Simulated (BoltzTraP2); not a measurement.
# BaAlSiH: the thermopower peaks and the band gap

BaAlSiH, trigonal, space group P3m1 (No. 156), with a = 4.267 Å and c = 5.016 Å. Bands from the unnamed code with r²SCAN, interpolated and summed by BoltzTraP2 with a constant relaxation time.

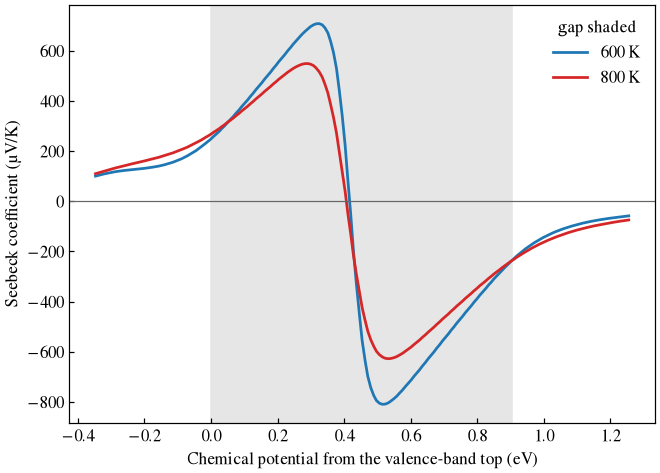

At 600 K S reaches 708 µV/K on the hole side of the gap and −810 µV/K on the electron side. It passes through zero at 0.42 eV, where the parts of holes and electrons cancel, close to the middle of the gap. The rule of Goldsmid and Sharp, E_g ≈ 2e|S|T at the largest |S|, gives 0.97 eV; the gap of these bands is 0.91 eV. r²SCAN tends to make gaps too small, and the peaks with them. Whether BaAlSiH takes this structure at room conditions isn't tested here.

Values given without a source come from calculations.

Measured cost of this study's runs, whether or not they are used above (r2SCAN, BaAlSiH, 4 atoms), all on 2 threads of Arm Neoverse V2, shared host:

| program | run | k-mesh | cutoff | dense mesh | wall time |
| --- | --- | --- | --- | --- | --- |
| unnamed code | SCF | 9×9×8 | 500 eV | – | 12 s |
| unnamed code | SCF, dense-mesh levels and bands, from a saved state | 9×9×8 | 500 eV | 18×18×10 | 45 s |
| BoltzTraP2 | BoltzTraP2 interpolation and integration | – | – | 18×18×10 | 5.5 s |
